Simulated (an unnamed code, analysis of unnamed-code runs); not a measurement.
# MgO (Fm-3m): V_O (F centre), q = +1

Wanted: the geometry of V_O (F centre) at charge +1 in MgO (Fm-3m), and the states that it brings. We take a cell of 64 host atoms with 1 O taken out.

Main program and level: unnamed code; plane-wave PAW DFT, PBEsol; relaxation and single points of a defect supercell at fixed charge in a uniform background.

## (1) The structure

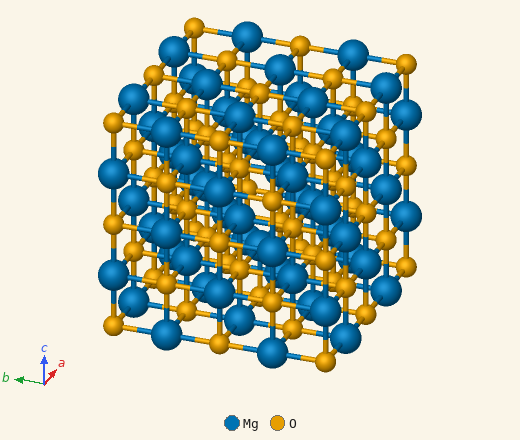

The cell as given, from a free direction (magnesium blue, oxygen orange). Some periodic images of atoms are drawn too.

The cell holds 63 atoms: 32 Mg and 31 O. Its edges and angles: a = 8.429 Å, b = 8.429 Å, c = 8.429 Å, α = 90.0°, β = 90.0°, γ = 90.0°. It derives from MgO (space group Fm-3m). Nearest the centre at fractional (0.250, 0.500, 0.500): Mg12 at 2.11 Å, Mg19 at 2.11 Å, Mg25 at 2.11 Å, Mg56 at 2.11 Å, Mg28 at 2.11 Å, Mg27 at 2.11 Å, O14 at 2.98 Å, O8 at 2.98 Å. The cell carries charge +1.

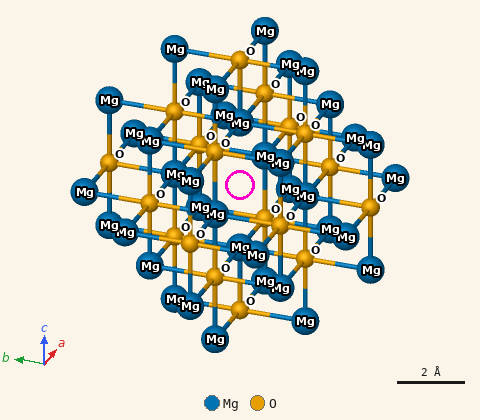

The atoms within 5 Å of the centre. A ring marks the centre wherever it is empty.

As a file:

```xyz
63
Lattice="8.4288 0.0000 0.0000 0.0000 8.4288 0.0000 0.0000 0.0000 8.4288" Properties=species:S:1:pos:R:3 pbc="T T T"
Mg    0.0000    0.0000    0.0000
Mg    0.0000    2.1072    2.1072
Mg    2.1072    0.0000    2.1072
Mg    2.1072    2.1072    0.0000
O     0.0000    0.0000    2.1072
O     0.0000    2.1072    0.0000
O     2.1072    0.0000    0.0000
O     2.1072    2.1072    2.1072
Mg    0.0000    0.0000    4.2144
Mg    0.0000    2.1072    6.3216
Mg    2.1072    0.0000    6.3216
Mg    2.1072    2.1072    4.2144
O     0.0000    0.0000    6.3216
O     0.0000    2.1072    4.2144
O     2.1072    0.0000    4.2144
O     2.1072    2.1072    6.3216
Mg    0.0000    4.2144    0.0000
Mg    0.0000    6.3216    2.1072
Mg    2.1072    4.2144    2.1072
Mg    2.1072    6.3216    0.0000
O     0.0000    4.2144    2.1072
O     0.0000    6.3216    0.0000
O     2.1072    4.2144    0.0000
O     2.1072    6.3216    2.1072
Mg    0.0000    4.2144    4.2144
Mg    0.0000    6.3216    6.3216
Mg    2.1072    4.2144    6.3216
Mg    2.1072    6.3216    4.2144
O     0.0000    4.2144    6.3216
O     0.0000    6.3216    4.2144
O     2.1072    6.3216    6.3216
Mg    4.2144    0.0000    0.0000
Mg    4.2144    2.1072    2.1072
Mg    6.3216    0.0000    2.1072
Mg    6.3216    2.1072    0.0000
O     4.2144    0.0000    2.1072
O     4.2144    2.1072    0.0000
O     6.3216    0.0000    0.0000
O     6.3216    2.1072    2.1072
Mg    4.2144    0.0000    4.2144
Mg    4.2144    2.1072    6.3216
Mg    6.3216    0.0000    6.3216
Mg    6.3216    2.1072    4.2144
O     4.2144    0.0000    6.3216
O     4.2144    2.1072    4.2144
O     6.3216    0.0000    4.2144
O     6.3216    2.1072    6.3216
Mg    4.2144    4.2144    0.0000
Mg    4.2144    6.3216    2.1072
Mg    6.3216    4.2144    2.1072
Mg    6.3216    6.3216    0.0000
O     4.2144    4.2144    2.1072
O     4.2144    6.3216    0.0000
O     6.3216    4.2144    0.0000
O     6.3216    6.3216    2.1072
Mg    4.2144    4.2144    4.2144
Mg    4.2144    6.3216    6.3216
Mg    6.3216    4.2144    6.3216
Mg    6.3216    6.3216    4.2144
O     4.2144    4.2144    6.3216
O     4.2144    6.3216    4.2144
O     6.3216    4.2144    4.2144
O     6.3216    6.3216    6.3216
```

Known beforehand: the electronic dielectric constant, 3.25, and the static one, 10.37, from a response run on this crystal (DFPT, PBEsol) at that run's own cell.

The cell's shortest repeat is 8.4 Å.

The total moment is held at 1 μB.

## (2) Geometry, PBEsol

Random displacements of about 0.05 Å break the site symmetry at the start, so that the relaxation can reach a distorted minimum if there is one. Forces are taken at the zone centre alone. The cell holds 1 electron fewer than the neutral one, with a uniform background that keeps it neutral on the whole. The electron count is odd, so at least one spin is unpaired; this run locks the moment at 1 μB.

File qp1_M1.relax_smeared/input.yaml:

```yaml
crystal:
  lattice:
    - [4.2144038, 0.0, 0.0]
    - [0.0, 4.2144038, 0.0]
    - [0.0, 0.0, 4.2144038]
  atoms:
    - { symbol: Mg, position: [0.0, 0.0, 0.0] }
    - { symbol: Mg, position: [0.0, 0.5, 0.5] }
    - { symbol: Mg, position: [0.5, 0.0, 0.5] }
    - { symbol: Mg, position: [0.5, 0.5, 0.0] }
    - { symbol: O, position: [0.0, 0.0, 0.5] }
    - { symbol: O, position: [0.0, 0.5, 0.0] }
    - { symbol: O, position: [0.5, 0.0, 0.0] }
    - { symbol: O, position: [0.5, 0.5, 0.5] }
  supercell: [2, 2, 2]
  defects: [{ vacancy: 30 }]
total_charge: 1
basis:
  ecutwfc: 420
  xc_grid: 2
hamiltonian:
  xc: pbesol
kpoints:
  mp_grid: { grid: [1, 1, 1] }
magnetization:
  spin_polarized: true
  initial_magnetization: 1
  spin_locking: { lock_magnetization: hard }
scf:
  occupations: { method: fermi_dirac, width: 0.01 }
  max_iter: 100
output:
  forces: true
  charged_corrections: { epsilon: 3.25, static_epsilon: 10.37 }
relax:
  f_tol: 0.01
  max_steps: 80
  random_displacement: { amplitude: 0.05, seed: 7 }
checkpoint:
  write: "../qp1_M1.relax_smeared.run"
  compress: false
  write_wavefunctions: true
  write_every: 100000
```

Command:

```console
$ dft run input.yaml --threads 4 --pin off --max-ram 7536MiB --backend cpu --events-out ev --progress --plain --runs-dir out
```

Numbers of over 12 decimals in the logs are rounded to 6 here.

Log:

```text
[... repeated set-up lines and file paths are left out, and long positions are rounded to six places ...]
Engine: dft, x86_64-unknown-linux-gnu
Pseudopotentials: kind: paw
Pseudopotential: Mg, paw, valence charge 10, recommended cutoff 420 eV (normal), Mg.paw
Pseudopotential: O, paw, valence charge 6, recommended cutoff 420 eV (normal), O.paw
Functional definition: PBEsol
  exchange = pbesol_x
  correlation = pbesol_c
Crystal: 63 atoms, lattice volume = 598.823 Å³
Basis set: ecut = 420 eV, 11753 PW (Γ), exchange–correlation on 120×120×120 points (8 copies of the dense FFT grid, shifted against one another)
Bands: 316, of which v1, the nominal top of the filled ones, is band 253 counted from 1 (252 counted from 0)
Symmetry: 1 space group operations
k-points: 1
Non-local potential: Mg, projectors of the file, l = 0: 3, l = 1: 2, l = 2: 1
Non-local potential: O, projectors of the file, l = 0: 2, l = 1: 2, l = 2: 1
PAW form: soft (Blöchl's): semilocal exchange-correlation on the pseudo side does not see the compensation charge
PAW frozen core: Mg, regenerated for the run's functional, and the local potential with it (the file was generated under x = pbe(κ = 0.804, μ = 0.219515), c = pbe(β = 0.066725))
PAW frozen core: O, regenerated for the run's functional, and the local potential with it (the file was generated under x = pbe(κ = 0.804, μ = 0.219515), c = pbe(β = 0.066725))
PAW one-centre angular grid: Mg, 110 points (default); XC on 64 Gauss nodes
PAW one-centre angular grid: O, 110 points (default); XC on 64 Gauss nodes
Initial density: superposition of atomic densities (chi_scale 0.1, normalization cell, long waves kept (reshape's long-wave potential 0.36 eV rms))
Starting moments: Σ|m| = 1 μB on 63 of 63 sites
Initial wavefunctions: pseudopotential atomic-orbital guess
Functional: x = pbesol(κ = 0.804, μ = 0.123457), c = pbesol(β = 0.046)
SCF iter   1: F=—  HF=-78674.350435 eV  |F-HF|=—  |Δ(HF+E_count)|=         —  Δρ=3.95e-2 (↑3.64e-2 ↓3.95e-2)  dr2=1.78e1  dr2_m=7.49e-2  M=1.000 μB ∫|m|=1.026 μB  β_m=0.30  ethr=3.10e-3  ⟨swp⟩=6.0  Hψ=2374  notcnv=0  defer=14
preconditioner: auto → Resta (q_TF=auto, 2.652 Å⁻¹)  ε∞=3.5  [insulator: Δε(μ)=0.928 eV  Ē_g=15.223 eV  σ=0.010 eV  W_gap=1.00  n_scr=178 (ndim 8)  ℏωp=23.9 eV  f_vac=0.000  D(μ)=0.00/eV (n_scr^D=0)  ε∞_Penn≈3.5]
spin=Collinear: Resta preconditioning applied to the charge; magnetization (m = ρ↑ − ρ↓) channel mixes plain (no charge-response kernel on spin).
SCF iter   2: F=—  HF=-78672.109458 eV  |F-HF|=—  |Δ(HF+E_count)|=    2.24e0  Δρ=2.73e-2 (↑2.51e-2 ↓2.73e-2)  dr2=9.10e0  dr2_m=4.16e-2  M=1.000 μB ∫|m|=1.032 μB  β_m=0.62  ethr=3.10e-3  ⟨swp⟩=2.0  Hψ=737  notcnv=0  defer=116
SCF iter   3: F=—  HF=-78671.508441 eV  |F-HF|=—  |Δ(HF+E_count)|=   6.01e-1  Δρ=4.70e-3 (↑4.70e-3 ↓4.70e-3)  dr2=3.16e-1  dr2_m=8.84e-4  M=1.000 μB ∫|m|=1.048 μB  β_m=0.69  ethr=1.80e-3  ⟨swp⟩=2.0  Hψ=964  notcnv=0  defer=118
SCF iter   4: F=—  HF=-78671.567484 eV  |F-HF|=—  |Δ(HF+E_count)|=   5.90e-2  Δρ=1.61e-3 (↑1.50e-3 ↓1.61e-3)  dr2=5.16e-2  dr2_m=7.72e-5  M=1.000 μB ∫|m|=1.050 μB  β_m=0.68  ethr=6.27e-5  ⟨swp⟩=2.0  Hψ=888  notcnv=0  defer=118
SCF iter   5: F=—  HF=-78671.567060 eV  |F-HF|=—  |Δ(HF+E_count)|=   4.25e-4  Δρ=4.24e-4 (↑4.16e-4 ↓4.24e-4)  dr2=2.46e-3  dr2_m=1.38e-5  M=1.000 μB ∫|m|=1.050 μB  β_m=0.80  ethr=1.02e-5  ⟨swp⟩=2.5  Hψ=766  notcnv=0  defer=118
SCF iter   6: F=—  HF=-78671.568765 eV  |F-HF|=—  |Δ(HF+E_count)|=   1.71e-3  Δρ=2.54e-4 (↑2.49e-4 ↓2.54e-4)  dr2=1.05e-3  dr2_m=7.17e-7  M=1.000 μB ∫|m|=1.049 μB  β_m=0.69  ethr=4.87e-7  ⟨swp⟩=2.0  Hψ=772  notcnv=0  defer=118
SCF iter   7: F=—  HF=-78671.568617 eV  |F-HF|=—  |Δ(HF+E_count)|=   1.49e-4  Δρ=3.17e-5 (↑3.17e-5 ↓3.17e-5)  dr2=1.42e-5  dr2_m=4.19e-8  M=1.000 μB ∫|m|=1.049 μB  β_m=0.81  ethr=2.07e-7  ⟨swp⟩=2.0  Hψ=764  notcnv=0  defer=118
SCF iter   8: F=-78671.568628 eV  HF=-78671.568629 eV  |F-HF|=3.13e-7  |Δ(HF+E_count)|=   1.18e-5  Δρ=1.18e-5 (↑1.17e-5 ↓1.18e-5)  dr2=2.25e-6  dr2_m=5.42e-9  M=1.000 μB ∫|m|=1.049 μB  ethr=4.95e-10  ⟨swp⟩=4.0  Hψ=1716  notcnv=0
SCF 1 converged in 8 iterations: F = -78671.568628 eV  dr2 = 2.25e-6
  greatest PAW one-centre occupation: 1.000 electrons in one spin orbital (limit 2), on the Mg atom at site 32 (counted from 0), in its partial waves of l = 0
relax step   1: F+E_penalty+E_count = -78671.56862823 eV  Δ(F+E_penalty+E_count) = +0.000e0 eV  max|allowed force component| = 2.056e0 eV/Å  Δτ_max = 0.0000 Å  (8 SCF iters, dr2 threshold 2.50e-6 eV, accepted)
[... the SCF cycles and remarks between the steps are left out from here to the last step ...]
relax step   2: F+E_penalty+E_count = -78672.70137131 eV  Δ(F+E_penalty+E_count) = -1.133e0 eV  max|allowed force component| = 6.048e-1 eV/Å  Δτ_max = 0.1114 Å  (5 SCF iters, dr2 threshold 1.00e-4 eV, accepted)
relax step   3: F+E_penalty+E_count = -78673.04051016 eV  Δ(F+E_penalty+E_count) = -3.391e-1 eV  max|allowed force component| = 1.172e-2 eV/Å  Δτ_max = 0.0545 Å  (5 SCF iters, dr2 threshold 2.29e-5 eV, accepted)
relax step   4: F+E_penalty+E_count = -78673.04051768 eV  Δ(F+E_penalty+E_count) = -7.522e-6 eV  max|allowed force component| = 1.172e-2 eV/Å  Δτ_max = 0.0000 Å  (4 SCF iters, accepted)
SCF iter   1: F=—  HF=-78673.040833 eV  |F-HF|=—  |Δ(HF+E_count)|=         —  Δρ=8.02e-5 (↑7.33e-5 ↓8.02e-5)  dr2=1.12e-4  dr2_m=2.55e-7  M=1.000 μB ∫|m|=1.041 μB  β_m=0.30  ethr=2.08e-7  ⟨swp⟩=4.5  Hψ=1285  notcnv=0  defer=118
SCF iter   2: F=—  HF=-78673.040798 eV  |F-HF|=—  |Δ(HF+E_count)|=   3.53e-5  Δρ=5.71e-5 (↑5.24e-5 ↓5.71e-5)  dr2=5.67e-5  dr2_m=1.27e-7  M=1.000 μB ∫|m|=1.041 μB  β_m=0.65  ethr=2.22e-8  ⟨swp⟩=1.0  Hψ=728  notcnv=0  defer=118
SCF iter   3: F=—  HF=-78673.040684 eV  |F-HF|=—  |Δ(HF+E_count)|=   1.14e-4  Δρ=1.10e-5 (↑1.06e-5 ↓1.10e-5)  dr2=2.15e-6  dr2_m=1.09e-9  M=1.000 μB ∫|m|=1.041 μB  β_m=0.59  ethr=1.12e-8  ⟨swp⟩=2.0  Hψ=955  notcnv=0  defer=118
SCF iter   4: F=—  HF=-78673.040683 eV  |F-HF|=—  |Δ(HF+E_count)|=   3.89e-7  Δρ=3.16e-6 (↑3.13e-6 ↓3.16e-6)  dr2=1.55e-7  dr2_m=4.65e-10  M=1.000 μB ∫|m|=1.041 μB  β_m=0.79  ethr=4.25e-10  ⟨swp⟩=2.0  Hψ=763  notcnv=0  defer=118
SCF iter   5: F=-78673.040683 eV  HF=-78673.040683 eV  |F-HF|=1.01e-8  |Δ(HF+E_count)|=   3.57e-8  Δρ=1.01e-6 (↑9.28e-7 ↓1.01e-6)  dr2=1.62e-8  dr2_m=2.75e-11  M=1.000 μB ∫|m|=1.041 μB  ethr=1.98e-11  ⟨swp⟩=3.0  Hψ=1650  notcnv=0
SCF 5 converged in 5 iterations: F = -78673.040683 eV  dr2 = 1.62e-8
relax step   5: F+E_penalty+E_count = -78673.04068321 eV  Δ(F+E_penalty+E_count) = -1.655e-4 eV  max|allowed force component| = 7.635e-4 eV/Å  Δτ_max = 0.0015 Å  (5 SCF iters, accepted)
NSCF: frozen V_eff on 1 k-points
the band table was solved once a step of the walk had ended and its energy, with any forces and stress, was formed, with the checks that follow a solve (2397 applications of the Hamiltonian). They found nothing against the state; [...]
SCF converged after 5 iterations
Magnetization: 1.0000 μB (253.0000 up, 252.0000 down)
Absolute magnetization: 1.0408 μB (∫|ρ↑−ρ↓|, with the PAW one-centre terms)
Spin contamination: 0.0023 ħ² per cell (⟨S²⟩ above its minimum at these occupations)
Per-site moments (μB) at R_I (Å): [(0.000296861, 0.866919), (6.682786811679351e-5, 0.868985), (0.00119611, 0.863685), [... 60 left out ...]
Free energy (F): -78673.040683 eV
Harris-Foulkes:  -78673.040683 eV  (|F-HF|=1.01e-8)
Internal energy: -78673.040683 eV  (E = F + TS)
E sigma→0 (E₀):  -78673.040683 eV
Fermi energy:    10.265737 (↑ 11.300629, ↓ 9.376619) eV
--- Per-component energies (eV) ---
  E_band       = -9420.346588
  E_kinetic    = 7969.905015
  E_local      = -51792.250406  (includes V_loc(G=0)·N_el)
  E_nonlocal   = 4550.583250
  E_hartree    = 17977.036515
  E_xc         = -3241.362691
  E_vxc        = -4176.590467  (∫ρ·V_xc dr)
  E_paw        = -13706.593573  (= ΣΔE_a)
  E_vpaw       = -1926.153888  (= ΣTr[D̂ρ^β])
  E_aug_tail   = 0.077838  (compensation charges beyond the density's cutoff)
  E_ewald      = -40433.414149
  E_core_change = 2.977518  (= ΣΔE_core)
  E_smearing   = -0.000000  (= −TS)
  E_closure    = 0.000000  (closes the sum)
  E_deformation_potential = 18.156218  (in the stress; not in F)
  Σ components = -78673.040683   (vs F -78673.040683, Δ=0.00e0)
--- Forces (eV/Å), atoms counted from 1 ---
  atom   1  Mg    -0.00001078     0.00002426     0.00002363
  atom   2  Mg    -0.00007326     0.00001236    -0.00010400
  [... 5 atoms left out ...]
  atom   8  O      0.00009727     0.00030979     0.00035217
  [... 3 atoms left out ...]
  atom  12  Mg    -0.00012493     0.00076482     0.00011833
  [... 1 atom left out ...]
  atom  14  O      0.00022997     0.00019738    -0.00004737
  [... 4 atoms left out ...]
  atom  19  Mg    -0.00010198     0.00003390     0.00067220
  [... 4 atoms left out ...]
  atom  24  O     -0.00004415    -0.00040985     0.00034292
  atom  25  Mg     0.00071620     0.00009453    -0.00000460
  [... 1 atom left out ...]
  atom  27  Mg    -0.00013769    -0.00000486    -0.00075210
  atom  28  Mg    -0.00006276    -0.00061781     0.00005877
  [... 2 atoms left out ...]
  atom  31  O      0.00007832    -0.00040953    -0.00044732
  [... 24 atoms left out ...]
  atom  56  Mg    -0.00070180    -0.00004014     0.00012514
  [... 7 atoms left out ...]
  max |Σ_I F_I| component: 8.35e-5 eV/Å
--- Charged-cell corrections in eV (Makov–Payne, q = +1.000 e, ε = 10.370) ---
  F (periodic)     = -78673.040683  (uncorrected; the corrections below are reported, never added to it)
  E_corr1          = +0.233712  (monopole, q²α_M/2εL)
  F Makov-Payne    = -78672.806971  (F + E_corr1; no measured alignment; for a localised charge, not one spread in a band: unchecked)
  no potential alignment in this run, which stands beside a crystal: run the host's input off dft write-host-input, and read the two finished runs by dft place-levels (neither reads a slab, a wire or a sheet, whose cell leaves a vacuum)
--- Band table (eV) ---
  k-point 0 ↑: bands = ["-64.1431", "-64.1415", "-64.1415", "-64.1415", [... 308 left out ...] "19.9081", "19.9081", "19.9081", "20.0061"]
  k-point 0 ↓: bands = ["-64.1342", "-64.1326", "-64.1326", "-64.1326", [... 308 left out ...] "19.9196", "19.9196", "19.9196", "20.0845"]
--- Relaxed structure (5 steps of the walk, 5 accepted, 0 SCFs on fresh bases) ---
  F+E_penalty+E_count = -78673.04068321 eV   max|allowed force component| = 7.635e-4 eV/Å
  atoms:
    - { symbol: Mg, position: [-0.000158, -0.000731, -0.000147] }
    - { symbol: Mg, position: [0.000435, 0.249199, 0.249785] }
    [... 5 atoms left out ...]
    - { symbol: O, position: [0.250503, 0.251906, 0.252490] }
    [... 3 atoms left out ...]
    - { symbol: Mg, position: [0.250506, 0.237561, 0.499852] }
    [... 1 atom left out ...]
    - { symbol: O, position: [0.003143, 0.251908, 0.499854] }
    [... 4 atoms left out ...]
    - { symbol: Mg, position: [0.250505, 0.499268, 0.238146] }
    [... 4 atoms left out ...]
    - { symbol: O, position: [0.250505, 0.746632, 0.252491] }
    - { symbol: Mg, position: [-0.011202, 0.499267, 0.499853] }
    [... 1 atom left out ...]
    - { symbol: Mg, position: [0.250506, 0.499269, 0.761561] }
    - { symbol: Mg, position: [0.250504, 0.760975, 0.499853] }
    [... 2 atoms left out ...]
    - { symbol: O, position: [0.250503, 0.746632, 0.747217] }
    [... 24 atoms left out ...]
    - { symbol: Mg, position: [0.512212, 0.499269, 0.499852] }
    [... 7 atoms left out ...]
```

The job ended after 21 s (4 threads of Intel Xeon at 2.60GHz (Ice Lake), shared host; peak memory 1.4 GiB).

Relaxation path:

```tsv
step	energy less that of the first step (eV)	largest force component (eV/Å)
1	0.0000	2.0562
2	-1.1327	0.6048
3	-1.4719	0.0117
4	-1.4719	0.0117
5	-1.4721	0.0008
```

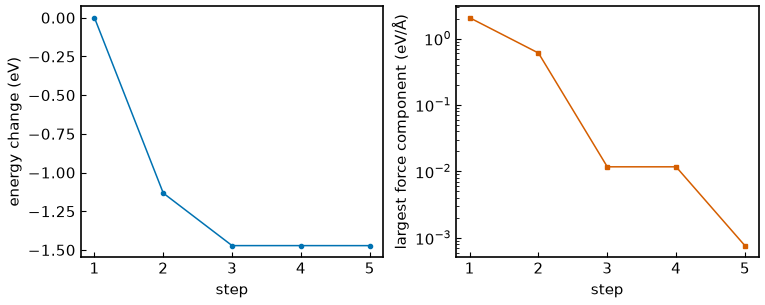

Energy and largest force along the relaxation.

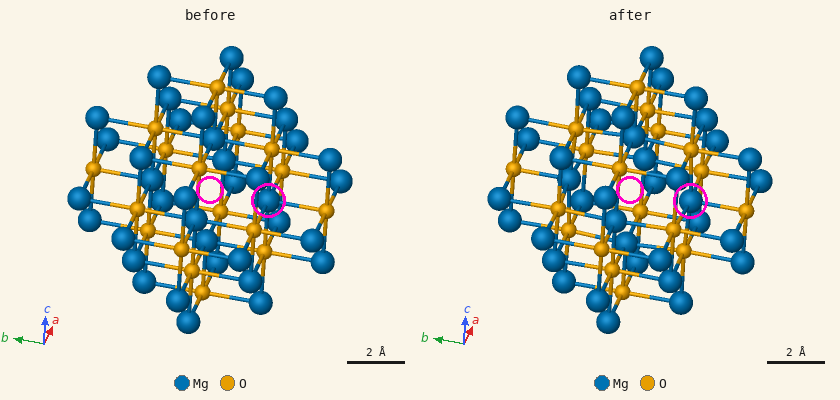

Before and after: the atoms that start within 5 Å of the centre. Mg12, which moves most, is ringed if it is among them. A ring with no atom in it marks the empty centre.

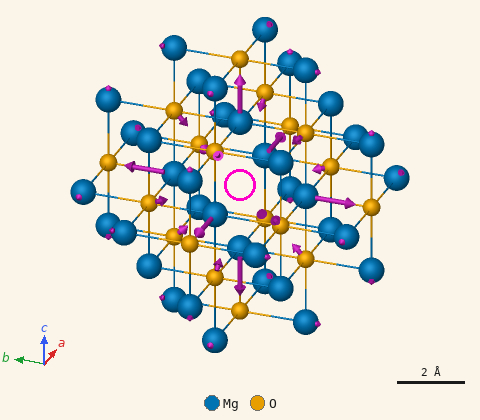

Displacements in the relaxation from the typed sites near the centre, exaggerated, the mean shift taken out; the longest in the cell stands for 0.10 Å. A ring marks the centre wherever it is empty.

The atoms that moved most (Å, from the sites as typed, ahead of the random displacement, the mean shift of all atoms taken out):

```tsv
atom	dx	dy	dz	length
Mg12	0.000	-0.099	0.000	0.099
Mg56	0.099	0.000	0.000	0.099
Mg27	0.000	0.000	0.099	0.099
Mg19	0.000	0.000	-0.099	0.099
Mg25	-0.099	0.000	0.000	0.099
Mg28	0.000	0.099	0.000	0.099
O14	0.022	0.022	0.000	0.031
O45	-0.022	0.022	0.000	0.031
```

The largest force component ends at 0.0008 eV/Å, within the tolerance of 0.01 eV/Å. The energy fell by 1.47 eV, counted from the randomly displaced start.

The atoms nearest to the centre after the run:

```tsv
atom	distance (Å)
Mg28	2.200
Mg25	2.202
Mg27	2.205
Mg19	2.207
Mg56	2.210
Mg12	2.212
O30	2.941
O31	2.943
O29	2.945
O24	2.945
O21	2.946
O61	2.947
O14	2.950
O60	2.951
O16	2.952
O52	2.952
```

(Continued in part 2 of 2.)

[Logs are printed without paths, hosts, clocks, repeated set-up lines and the standing remarks that a program may print on its own settings, such as how far it seeks lower states.]

[Hosts, paths, dates, database ids (printed as entryN), source tags and the programs' standing remarks are cut or masked in the printed files.]

[A defect's name tells the site on which it was built; relaxed atoms can leave that site.]

[For some hosts the program warned that the k-mesh of the response run may be too coarse for force constants and the static dielectric constant; such warnings are not shown here.]
